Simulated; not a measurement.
# The AlAs/GaAs superlattice along [001]: levels across the interface

Aim: core levels and layer-resolved states across the AlAs/GaAs superlattice along [001].

Method: DFT, LDA, plane-wave PAW, default files, scalar-relativistic.

### Step 1. The starting structure

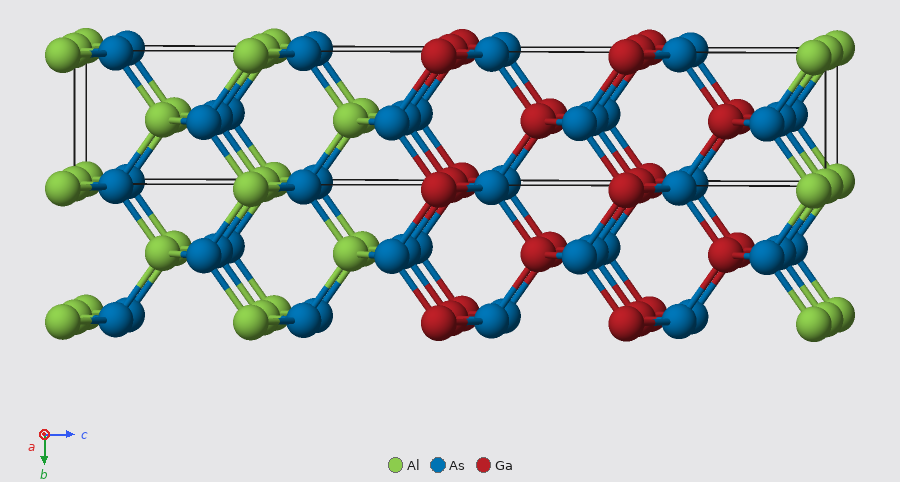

The starting structure, seen from the side, with the c axis across the page (aluminium green, arsenic blue, gallium red). 2×2×1 cells are drawn. Some periodic images of atoms are drawn too.

The cell holds 16 atoms: 4 Al, 8 As and 4 Ga. Its edges and angles: a = 4.003 Å, b = 4.003 Å, c = 22.613 Å, α = 90.0°, β = 90.0°, γ = 90.0°. It derives from AlAs and GaAs. How the cell was made: superlattice; lower half AlAs; upper half GaAs; 8 atomic planes a side; in-plane lattice 5.6608 Å as the cubic edge. The structure's axis is c.

Coordinates:

```cif
data_structure
_symmetry_space_group_name_H-M 'P 1'
_symmetry_Int_Tables_number 1
_cell_length_a 4.0028
_cell_length_b 4.0028
_cell_length_c 22.6134
_cell_angle_alpha 90.000
_cell_angle_beta 90.000
_cell_angle_gamma 90.000
_cell_volume 362.32
loop_
_atom_site_label
_atom_site_type_symbol
_atom_site_fract_x
_atom_site_fract_y
_atom_site_fract_z
_atom_site_occupancy
Al1 Al 0.00000 0.00000 0.00000 1
As2 As 0.50000 0.00000 0.06258 1
Al3 Al 0.50000 0.50000 0.12516 1
As4 As 0.00000 0.50000 0.18775 1
Al5 Al 0.00000 0.00000 0.25033 1
As6 As 0.50000 0.00000 0.31291 1
Al7 Al 0.50000 0.50000 0.37549 1
As8 As 0.00000 0.50000 0.43808 1
Ga9 Ga 0.00000 0.00000 0.50066 1
As10 As 0.50000 0.00000 0.56308 1
Ga11 Ga 0.50000 0.50000 0.62549 1
As12 As 0.00000 0.50000 0.68791 1
Ga13 Ga 0.00000 0.00000 0.75033 1
As14 As 0.50000 0.00000 0.81275 1
Ga15 Ga 0.50000 0.50000 0.87516 1
As16 As 0.00000 0.50000 0.93758 1
```

### Step 2. Relaxing the atoms

Atoms near a foreign or missing neighbour move off the ideal sites, so they are relaxed first.

input.yaml reads:

```yaml
crystal:
  lattice:
    - [4.0027900669, 0.0, 0.0]
    - [0.0, 4.0027900669, 0.0]
    - [0.0, 0.0, 22.61338]
  atoms:
    - { symbol: Al, position: [0.0, 0.0, 0.0] }
    - { symbol: As, position: [0.5, 0.0, 0.062582418] }
    - { symbol: Al, position: [0.5, 0.5, 0.125164836] }
    - { symbol: As, position: [0.0, 0.5, 0.1877472541] }
    - { symbol: Al, position: [0.0, 0.0, 0.2503296721] }
    - { symbol: As, position: [0.5, 0.0, 0.3129120901] }
    - { symbol: Al, position: [0.5, 0.5, 0.3754945081] }
    - { symbol: As, position: [0.0, 0.5, 0.4380769261] }
    - { symbol: Ga, position: [0.0, 0.0, 0.5006593442] }
    - { symbol: As, position: [0.5, 0.0, 0.5630769261] }
    - { symbol: Ga, position: [0.5, 0.5, 0.6254945081] }
    - { symbol: As, position: [0.0, 0.5, 0.6879120901] }
    - { symbol: Ga, position: [0.0, 0.0, 0.7503296721] }
    - { symbol: As, position: [0.5, 0.0, 0.8127472541] }
    - { symbol: Ga, position: [0.5, 0.5, 0.875164836] }
    - { symbol: As, position: [0.0, 0.5, 0.937582418] }
kpoints:
  mp_grid: { grid: [6, 6, 1] }
scf:
  occupations: { method: fermi_dirac, width: 0.02 }
  n_extra_bands: 16
hamiltonian:
  xc: lda
  pseudopotentials: { kind: paw }
output:
  forces: true
relax:
  f_tol: 0.03
  max_steps: 40
  cell: { fix: [a, b, angles] }
```

Launch:

```
$ dft run input.yaml --threads 4 --pin off --max-ram 10240MiB --backend cpu --events-out ev --progress --plain --runs-dir out
```

Numbers of over 12 decimals in the logs are rounded to 6 here.

What it wrote:

```text
scf.n_extra_bands = 16 over 92 filled bands (N_el = 184.0): the run solves 108 bands
Engine: dft, aarch64-unknown-linux-gnu
Pseudopotentials: kind: paw
Pseudopotential: Al, paw, valence charge 3, recommended cutoff 420 eV (normal), Al.paw
Pseudopotential: As, paw, valence charge 15, recommended cutoff 420 eV (normal), As.paw
Pseudopotential: Ga, paw, valence charge 13, recommended cutoff 420 eV (normal), Ga.paw
Functional definition: SPW92
  exchange = slater_x
  correlation = pw_c
Crystal: 16 atoms, lattice volume = 362.319 Å³
Basis set: ecut = 420 eV, 7091 PW (Γ)
Bands: 108, of which v1, the nominal top of the filled ones, is band 92 counted from 1 (91 counted from 0)
Symmetry: 4 space group operations
Space group: Pmm2 (ITA 25), of the structure as read, at distance tolerance 7.1e-5 Å
k-points: 16 of 36
Non-local potential: Al, projectors of the file, l = 0: 2, l = 1: 2, l = 2: 1
Non-local potential: As, projectors of the file, l = 0: 2, l = 1: 2, l = 2: 3, l = 3: 1
Non-local potential: Ga, projectors of the file, l = 0: 2, l = 1: 2, l = 2: 3, l = 3: 1
PAW form: soft (Blöchl's): semilocal exchange-correlation on the pseudo side does not see the compensation charge
PAW frozen core: Al, regenerated for the run's functional, and the local potential with it (the file was generated under x = pbe(κ = 0.804, μ = 0.219515), c = pbe(β = 0.066725))
PAW frozen core: As, regenerated for the run's functional, and the local potential with it (the file was generated under x = pbe(κ = 0.804, μ = 0.219515), c = pbe(β = 0.066725))
PAW frozen core: Ga, regenerated for the run's functional, and the local potential with it (the file was generated under x = pbe(κ = 0.804, μ = 0.219515), c = pbe(β = 0.066725))
PAW one-centre angular grid: Al, 110 points (default); XC on 64 Gauss nodes
PAW one-centre angular grid: As, 590 points (default); XC on 64 Gauss nodes
PAW one-centre angular grid: Ga, 590 points (default); XC on 64 Gauss nodes
Initial density: superposition of atomic densities (neutral atoms: chi_scale 0, normalization atom), corrected by the library's trained network
Initial wavefunctions: pseudopotential atomic-orbital guess
Functional: x = slater, c = lda
SCF iter   1: F=—  HF=-55075.056917 eV  |F-HF|=—  |Δ(HF+E_count)|=         —  Δρ=4.50e-3  dr2=4.63e-2  ethr=1.77e-3  ⟨swp⟩=6.3  Hψ=6313  notcnv=0  defer=6
preconditioner: auto → Resta (q_TF=auto, 2.437 Å⁻¹)  ε∞=3.7  [insulator: Δε(μ)=0.894 eV  Ē_g=12.133 eV  σ=0.020 eV  W_gap=1.00  n_scr=96 (ndim 8)  ℏωp=19.9 eV  f_vac=0.038  D(μ)=0.00/eV (n_scr^D=0)  ε∞_Penn≈3.7]
SCF iter   2: F=—  HF=-55075.038964 eV  |F-HF|=—  |Δ(HF+E_count)|=   1.80e-2  Δρ=2.57e-3  dr2=1.33e-2  ethr=2.52e-5  ⟨swp⟩=3.0  Hψ=3584  notcnv=0  defer=144
SCF iter   3: F=—  HF=-55075.037586 eV  |F-HF|=—  |Δ(HF+E_count)|=   1.38e-3  Δρ=5.08e-4  dr2=1.58e-3  ethr=7.23e-6  ⟨swp⟩=2.0  Hψ=2139  notcnv=0  defer=144
SCF iter   4: F=—  HF=-55075.037334 eV  |F-HF|=—  |Δ(HF+E_count)|=   2.52e-4  Δρ=1.79e-4  dr2=3.51e-4  ethr=8.61e-7  ⟨swp⟩=2.0  Hψ=3060  notcnv=0  defer=144
SCF iter   5: F=—  HF=-55075.037284 eV  |F-HF|=—  |Δ(HF+E_count)|=   4.96e-5  Δρ=7.36e-5  dr2=2.81e-5  ethr=1.91e-7  ⟨swp⟩=2.0  Hψ=2416  notcnv=0  defer=144
SCF iter   6: F=—  HF=-55075.037368 eV  |F-HF|=—  |Δ(HF+E_count)|=   8.40e-5  Δρ=3.15e-5  dr2=1.71e-5  ethr=1.53e-8  ⟨swp⟩=2.0  Hψ=3097  notcnv=0  defer=144
SCF iter   7: F=—  HF=-55075.037366 eV  |F-HF|=—  |Δ(HF+E_count)|=   2.22e-6  Δρ=1.20e-5  dr2=4.89e-7  ethr=9.30e-9  ⟨swp⟩=2.0  Hψ=2416  notcnv=0  defer=144
SCF iter   8: F=—  HF=-55075.037366 eV  |F-HF|=—  |Δ(HF+E_count)|=   2.58e-8  Δρ=3.84e-6  dr2=6.23e-8  ethr=5.43e-11  ⟨swp⟩=4.1  Hψ=6212  notcnv=0
SCF iter   9: F=-55075.037366 eV  HF=-55075.037366 eV  |F-HF|=4.65e-9  |Δ(HF+E_count)|=   3.17e-8  Δρ=1.05e-6  dr2=3.13e-9  ethr=3.38e-11  ⟨swp⟩=4.0  Hψ=5897  notcnv=0
SCF 1 converged in 9 iterations: F = -55075.037366 eV  dr2 = 3.13e-9
  greatest PAW one-centre occupation: 0.999 electrons in one spin orbital (limit 2), on the As atom at site 11 (counted from 0), in its partial waves of l = 2
relax step   1: F+E_penalty+E_count = -55075.03736583 eV  Δ(F+E_penalty+E_count) = +0.000e0 eV  max|allowed force component| = 3.586e-2 eV/Å  Δτ_max = 0.0000 Å  P = -1.597 GPa  Ω = 362.319 Å³  fix = [a, b, alpha, beta, gamma]  reactions: a -1.556, b -1.555 GPa  (9 SCF iters, dr2 threshold 1.00e-7 eV, accepted)
Crystal: 16 atoms, lattice volume = 356.533 Å³
Basis set: ecut = 420 eV, 6987 PW (Γ)
Initial density: handed on by an earlier stage of this run
Initial wavefunctions: those handed on with the density
iter 1 solved again at ethr=3.86e-6 eV; its pass at ethr=3.10e-3 eV (dr2=7.10e-3 eV) is discarded
SCF iter   1: F=—  HF=-55075.070202 eV  |F-HF|=—  |Δ(HF+E_count)|=         —  Δρ=1.55e-3  dr2=7.20e-3  ethr=3.86e-6  ⟨swp⟩=3.2  Hψ=8762  notcnv=0
preconditioner: auto → Resta (q_TF=auto, 2.443 Å⁻¹)  ε∞=3.7  [insulator: Δε(μ)=1.002 eV  Ē_g=12.214 eV  σ=0.020 eV  W_gap=1.00  n_scr=96 (ndim 8)  ℏωp=20.1 eV  f_vac=0.022  D(μ)=0.00/eV (n_scr^D=0)  ε∞_Penn≈3.7]
SCF iter   2: F=—  HF=-55075.068913 eV  |F-HF|=—  |Δ(HF+E_count)|=   1.29e-3  Δρ=8.20e-4  dr2=2.12e-3  ethr=3.86e-6  ⟨swp⟩=1.9  Hψ=1873  notcnv=0
SCF iter   3: F=—  HF=-55075.068574 eV  |F-HF|=—  |Δ(HF+E_count)|=   3.39e-4  Δρ=2.87e-4  dr2=9.92e-4  ethr=1.15e-6  ⟨swp⟩=2.6  Hψ=2136  notcnv=0
SCF iter   4: F=—  HF=-55075.068542 eV  |F-HF|=—  |Δ(HF+E_count)|=   3.18e-5  Δρ=6.03e-5  dr2=1.81e-5  ethr=5.39e-7  ⟨swp⟩=1.9  Hψ=1865  notcnv=0
SCF iter   5: F=—  HF=-55075.068546 eV  |F-HF|=—  |Δ(HF+E_count)|=   3.63e-6  Δρ=2.33e-5  dr2=2.50e-6  ethr=9.86e-9  ⟨swp⟩=2.0  Hψ=2971  notcnv=0
SCF iter   6: F=-55075.068544 eV  HF=-55075.068544 eV  |F-HF|=4.90e-8  |Δ(HF+E_count)|=   1.61e-6  Δρ=8.93e-6  dr2=2.53e-7  ethr=8.70e-10  ⟨swp⟩=4.1  Hψ=6219  notcnv=0
SCF 2 converged in 6 iterations: F = -55075.068544 eV  dr2 = 2.53e-7
relax step   2: F+E_penalty+E_count = -55075.06854415 eV  Δ(F+E_penalty+E_count) = -3.118e-2 eV  max|allowed force component| = 9.984e-3 eV/Å  Δτ_max = 0.0184 Å  P = -0.473 GPa  Ω = 356.533 Å³  energy of the carried Pulay correction = +1.124e-3 eV  fix = [a, b, alpha, beta, gamma]  reactions: a -0.747, b -0.748 GPa  (6 SCF iters, dr2 threshold 1.60e-6 eV, accepted)
Crystal: 16 atoms, lattice volume = 356.779 Å³
iter 1 solved again at ethr=5.41e-8 eV; its pass at ethr=3.10e-3 eV (dr2=9.95e-5 eV) is discarded
SCF iter   1: F=—  HF=-55075.068555 eV  |F-HF|=—  |Δ(HF+E_count)|=         —  Δρ=2.32e-4  dr2=1.03e-4  ethr=5.41e-8  ⟨swp⟩=2.7  Hψ=6634  notcnv=0
preconditioner: auto → Resta (q_TF=auto, 2.443 Å⁻¹)  ε∞=3.7  [insulator: Δε(μ)=0.993 eV  Ē_g=12.202 eV  σ=0.020 eV  W_gap=1.00  n_scr=96 (ndim 8)  ℏωp=20.0 eV  f_vac=0.025  D(μ)=0.00/eV (n_scr^D=0)  ε∞_Penn≈3.7]
SCF iter   2: F=—  HF=-55075.068542 eV  |F-HF|=—  |Δ(HF+E_count)|=   1.29e-5  Δρ=1.17e-4  dr2=2.88e-5  ethr=5.41e-8  ⟨swp⟩=1.6  Hψ=1756  notcnv=0
SCF iter   3: F=—  HF=-55075.068532 eV  |F-HF|=—  |Δ(HF+E_count)|=   9.75e-6  Δρ=4.11e-5  dr2=1.28e-5  ethr=1.57e-8  ⟨swp⟩=1.8  Hψ=2179  notcnv=0
SCF iter   4: F=—  HF=-55075.068607 eV  |F-HF|=—  |Δ(HF+E_count)|=   7.51e-5  Δρ=6.39e-6  dr2=1.79e-7  ethr=6.95e-9  ⟨swp⟩=1.9  Hψ=1871  notcnv=0
SCF iter   5: F=—  HF=-55075.068607 eV  |F-HF|=—  |Δ(HF+E_count)|=   4.05e-9  Δρ=2.74e-6  dr2=2.29e-8  ethr=9.72e-11  ⟨swp⟩=2.0  Hψ=3183  notcnv=0
SCF iter   6: F=-55075.068607 eV  HF=-55075.068607 eV  |F-HF|=8.73e-10  |Δ(HF+E_count)|=   2.76e-8  Δρ=9.52e-7  dr2=3.11e-9  ethr=8.05e-12  ⟨swp⟩=4.4  Hψ=6138  notcnv=0
SCF 3 converged in 6 iterations: F = -55075.068607 eV  dr2 = 3.11e-9
relax step   3: F+E_penalty+E_count = -55075.06860722 eV  Δ(F+E_penalty+E_count) = -6.307e-5 eV  max|allowed force component| = 2.025e-3 eV/Å  Δτ_max = 0.0040 Å  P = -0.522 GPa  Ω = 356.779 Å³  energy of the carried Pulay correction = +1.076e-3 eV  fix = [a, b, alpha, beta, gamma]  reactions: a -0.783, b -0.783 GPa  (6 SCF iters, dr2 threshold 1.48e-8 eV, accepted)
Initial wavefunctions: pseudopotential atomic-orbital guess (no wavefunctions were taken with the density)
iter 1 solved again at ethr=2.02e-7 eV; its pass at ethr=3.10e-3 eV (dr2=3.72e-4 eV) is discarded
SCF iter   1: F=—  HF=-55075.067554 eV  |F-HF|=—  |Δ(HF+E_count)|=         —  Δρ=1.38e-5  dr2=1.58e-7  ethr=2.02e-7  ⟨swp⟩=3.1  Hψ=10203  notcnv=0
eigensolver tolerance schedule: the retry pair's looser diagonalisation over-reported the residual by 2361.05 of it (diagonalisation noise at 0.18 of the residual, at the tolerance the schedule requests for it); recorded, not acted on — ethr = c·dr2/N_el stays at c = 1.0e-1
SCF iter   2: F=—  HF=-55075.067630 eV  |F-HF|=—  |Δ(HF+E_count)|=   7.65e-5  Δρ=9.35e-6  dr2=1.19e-7  ethr=8.56e-11  ⟨swp⟩=3.0  Hψ=3750  notcnv=0
SCF iter   3: F=—  HF=-55075.067630 eV  |F-HF|=—  |Δ(HF+E_count)|=   9.78e-9  Δρ=3.06e-6  dr2=1.16e-8  ethr=6.48e-11  ⟨swp⟩=2.2  Hψ=2554  notcnv=0
SCF iter   4: F=—  HF=-55075.067630 eV  |F-HF|=—  |Δ(HF+E_count)|=   5.38e-9  Δρ=5.75e-7  dr2=1.52e-9  ethr=6.29e-12  ⟨swp⟩=2.0  Hψ=3009  notcnv=0
SCF iter   5: F=—  HF=-55075.067630 eV  |F-HF|=—  |Δ(HF+E_count)|=  4.44e-10  Δρ=2.47e-7  dr2=1.64e-10  ethr=1.00e-12  ⟨swp⟩=2.0  Hψ=2512  notcnv=0
SCF iter   6: F=-55075.067630 eV  HF=-55075.067630 eV  |F-HF|=2.18e-11  |Δ(HF+E_count)|=  8.73e-11  Δρ=1.11e-7  dr2=6.07e-11  ethr=1.00e-12  ⟨swp⟩=4.0  Hψ=5823  notcnv=0
SCF 4 converged in 6 iterations: F = -55075.067630 eV  dr2 = 6.07e-11
relax step   4: F+E_penalty+E_count = -55075.06763047 eV  Δ(F+E_penalty+E_count) = +9.767e-4 eV  max|allowed force component| = 2.061e-3 eV/Å  Δτ_max = 0.0000 Å  P = -0.524 GPa  Ω = 356.779 Å³  fix = [a, b, alpha, beta, gamma]  reactions: a -0.784, b -0.783 GPa  stress off target by 4.04e-3 GPa on what of the cell is left free  SCF on the basis re-selected at this cell (its energy is not comparable with the rows above)  (6 SCF iters)
basis re-selected at this cell: Δ(F+E_penalty+E_count) = +9.767e-4 eV, ΔP = -0.002 GPa vs the last step (what re-selecting the basis moved, of the pressure what is left beyond the Pulay correction that the steps carried, after the strain that the cell walked since its last selection, with what the two solves' SCF thresholds leave and, on support functions, any second-order correction that the steps lacked; it is no measure of the basis error at this ecutwfc). The dense FFT grid was sized anew with the basis: this SCF ran on 27×27×150 points, the steps before it on 27×27×160, so part of this shift can come from that change (see relax.cell in the input reference). [rest of the remark cut]
SCF converged after 6 iterations
Free energy (F): -55075.067630 eV
Harris-Foulkes:  -55075.067630 eV  (|F-HF|=2.18e-11)
Internal energy: -55075.067630 eV  (E = F + TS)
E sigma→0 (E₀):  -55075.067630 eV
Fermi energy:    7.743895 eV
--- Per-component energies (eV) ---
  E_band       = -2381.392341
  E_kinetic    = 1393.463464
  E_local      = -33299.841278  (includes V_loc(G=0)·N_el)
  E_nonlocal   = -3570.336562
  E_hartree    = 16974.222556
  E_xc         = -1066.822907
  E_vxc        = -991.786453  (∫ρ·V_xc dr)
  E_paw        = -23457.110254  (= ΣΔE_a)
  E_vpaw       = 138.663115  (= ΣTr[D̂ρ^β])
  E_aug_tail   = -0.000440  (compensation charges beyond the density's cutoff)
  E_ewald      = -12072.380836
  E_core_change = 23.738626  (= ΣΔE_core)
  E_smearing   = -0.000000  (= −TS)
  E_closure    = -0.000000  (closes the sum)
  Σ components = -55075.067630   (vs F -55075.067630, Δ=0.00e0)
--- Forces (eV/Å), atoms counted from 1 ---
  atom   1  Al     0.00000000     0.00000000    -0.00113535
  atom   2  As     0.00000000     0.00000000     0.00011219
  atom   3  Al     0.00000000     0.00000000     0.00058475
  atom   4  As     0.00000000     0.00000000    -0.00005098
  atom   5  Al     0.00000000     0.00000000    -0.00092000
  atom   6  As     0.00000000     0.00000000    -0.00001691
  atom   7  Al     0.00000000     0.00000000     0.00206001
  atom   8  As     0.00000000     0.00000000     0.00019437
  atom   9  Ga     0.00000000     0.00000000     0.00010455
  atom  10  As     0.00000000     0.00000000    -0.00025152
  atom  11  Ga     0.00000000     0.00000000    -0.00043601
  atom  12  As     0.00000000     0.00000000     0.00008783
  atom  13  Ga     0.00000000     0.00000000     0.00037340
  atom  14  As     0.00000000     0.00000000     0.00005387
  atom  15  Ga     0.00000000     0.00000000    -0.00053385
  atom  16  As     0.00000000     0.00000000    -0.00024062
  max |Σ_I F_I| component: 1.43e-5 eV/Å
--- Stress (GPa, compression-positive) ---
       -0.783542       0.000000       0.000000
        0.000000      -0.783468       0.000000
        0.000000       0.000000      -0.004044
  P = ⅓ Tr σ = -0.5237 GPa (-5.237 kbar)
--- Relaxed structure (3 steps of the walk, 3 accepted, 1 SCFs on fresh bases) ---
  F+E_penalty+E_count = -55075.06763047 eV   max|allowed force component| = 2.061e-3 eV/Å   (the final SCF, on the basis selected at the relaxed cell)
  cell:  # Å, volume = 356.7786 Å³
    - [4.0027900669, 0.0, 0.0]
    - [0.0, 4.0027900669, 0.0]
    - [0.0, 0.0, 22.267586]
  atoms:
    - { symbol: Al, position: [0.0, 0.0, -0.000481036] }
    - { symbol: As, position: [0.5, 0.0, 0.062264] }
    - { symbol: Al, position: [0.5, 0.5, 0.125045] }
    - { symbol: As, position: [0.0, 0.5, 0.187829] }
    - { symbol: Al, position: [0.0, 0.0, 0.250614] }
    - { symbol: As, position: [0.5, 0.0, 0.313392] }
    - { symbol: Al, position: [0.5, 0.5, 0.376135] }
    - { symbol: As, position: [0.0, 0.5, 0.438685] }
    - { symbol: Ga, position: [0.0, 0.0, 0.501161] }
    - { symbol: As, position: [0.5, 0.0, 0.563408] }
    - { symbol: Ga, position: [0.5, 0.5, 0.625606] }
    - { symbol: As, position: [0.0, 0.5, 0.687831] }
    - { symbol: Ga, position: [0.0, 0.0, 0.750056] }
    - { symbol: As, position: [0.5, 0.0, 0.812255] }
    - { symbol: Ga, position: [0.5, 0.5, 0.874501] }
    - { symbol: As, position: [0.0, 0.5, 0.936974] }
```

Wall time 65 s (4 threads of Arm Neoverse V1, shared host); peak memory 1.2 GiB; 4.2 min of CPU time.

Relaxation path:

| step | energy less that of the first step (eV) | largest force component (eV/Å) | pressure (GPa) | volume (Å³) |
| --- | --- | --- | --- | --- |
| 1 | 0.0000 | 0.0359 | -1.60 | 362.32 |
| 2 | -0.0312 | 0.0100 | -0.47 | 356.53 |
| 3 | -0.0312 | 0.0020 | -0.52 | 356.78 |
| 4* | -0.0303 | 0.0021 | -0.52 | 356.78 |

Relaxation steps marked * repeat the geometry before them on a plane-wave basis chosen anew for their cell, so energy and pressure can jump there.

The run keeps the 4 symmetry operations that it works with, so distortions that break them were not tested.

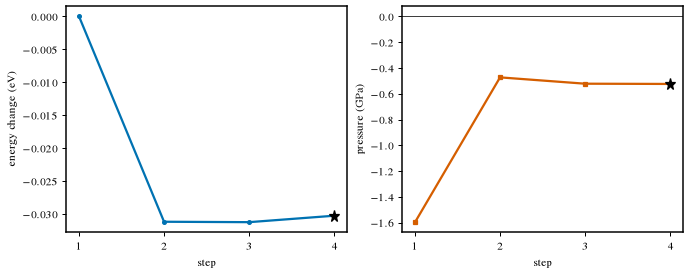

Energy and pressure along the relaxation. Stars mark steps on a basis chosen anew.

```
     cell as run  before   after  change
           a (Å)   4.003   4.003  +0.0 %
           b (Å)   4.003   4.003  +0.0 %
           c (Å)  22.613  22.268  -1.5 %
volume (Å³/atom)   22.64   22.30  -1.5 %
```

The atoms that moved most (Å, as changes of fractional coordinates times the final cell):

```
atom     dx     dy      dz  length
Ga15  0.000  0.000  -0.015   0.015
 Al7  0.000  0.000   0.014   0.014
As16  0.000  0.000  -0.014   0.014
 As8  0.000  0.000   0.014   0.014
 Ga9  0.000  0.000   0.011   0.011
As14  0.000  0.000  -0.011   0.011
 Al1  0.000  0.000  -0.011   0.011
 As6  0.000  0.000   0.011   0.011
```

This step gave:

| Property | Result |
| --- | --- |
| free energy | -55075.0676 eV |
| Fermi energy | 7.744 eV |
| gap by band count | 0.9930 eV |
| symmetry operations | 4 |
| pressure | -0.5237 GPa |

The relaxation ends with a largest force component of 0.0021 eV/Å.

[end of part 1 of 3]

[Logs are printed without paths, hosts, clocks, repeated set-up lines and the standing remarks that a program may print on its own settings, such as how far it seeks lower states.]

[Hosts, paths, dates, database ids (printed as entryN), source tags and the programs' standing remarks are cut or masked in the printed files.]

[Maps of the electrostatic potential energy from the program leave out the sawtooth potential of an applied field or a dipole correction, so their vacuum need not be flat; work functions include it.]
